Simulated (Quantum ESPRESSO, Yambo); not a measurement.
Two runs on BP (F-43m).

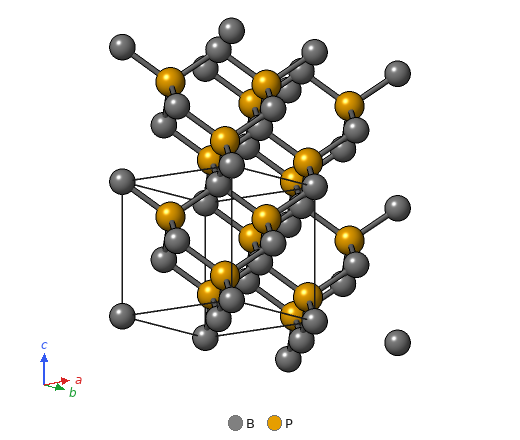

The structure (boron grey, phosphorus orange). Bonds to atoms that aren't drawn are left out. 1×2×2 conventional cells are drawn. Some periodic images of atoms are drawn too.

```xyz
2
Lattice="0.0000 2.2690 2.2690 2.2690 0.0000 2.2690 2.2690 2.2690 0.0000" Properties=species:S:1:pos:R:3 pbc="T T T"
B     0.0000    0.0000    0.0000
P     1.1345    1.1345    1.1345
```

The cell and positions come from the Crystallography Open Database and are kept as given unless a step says otherwise.

The first (Yambo, G0W0 on PBE, norm-conserving files, 4×4×4 mesh, 101 bands, screening to 210.9 eV, Godby-Needs plasmon pole) moved the gap on the mesh from 1.35 eV to 2.05 eV.

Question: What gap does the second give (Yambo, evGW on PBE, norm-conserving files, 4×4×4 mesh, 101 bands, screening to 210.9 eV, Godby-Needs plasmon pole, carried to self-consistency)?

2.26 eV, that is +0.21 eV from the first. Updating W too weakens the screening and widens the gap further.

A denser mesh or path gives a starting gap of 1.26 eV: the GW mesh misses a band edge, so its gaps are not the fundamental one.

The 4×4×4 mesh is coarse for this cell, which bears on the long-range parts of exchange and screening.

Wall times in the study that this comes from, which may hold more runs than are used here (PBE, BP, 2 atoms, cutoff 68 Ry), all on 4 MPI ranks of Arm Neoverse V1, shared host:

| program | run | k-mesh | bands | runs | wall time |
| --- | --- | --- | --- | --- | --- |
| Quantum ESPRESSO's pw.x | SCF | 8×8×8 | – | 1 | 2.2 s |
| Quantum ESPRESSO's pw.x | states at fixed density | 4×4×4 | 101 | 1 | 2.7 s |

Each time is that of one step. Some steps read the files of earlier runs, which need not all be listed here.

[Paths, hosts, dates, memory and timing lines, banners, echoed tables and standing remarks are left out of the program output.]

[Logs are printed without paths, hosts, clocks, repeated set-up lines and the standing remarks that a program may print on its own settings, such as how far it seeks lower states.]

[Runs of the session that timed out or met a known fault of the program may be left out.]

[Hosts, paths, dates, database ids (printed as entryN), source tags and the programs' standing remarks are cut or masked in the printed files.]

[This study's Quantum ESPRESSO runs used version 7.5.]
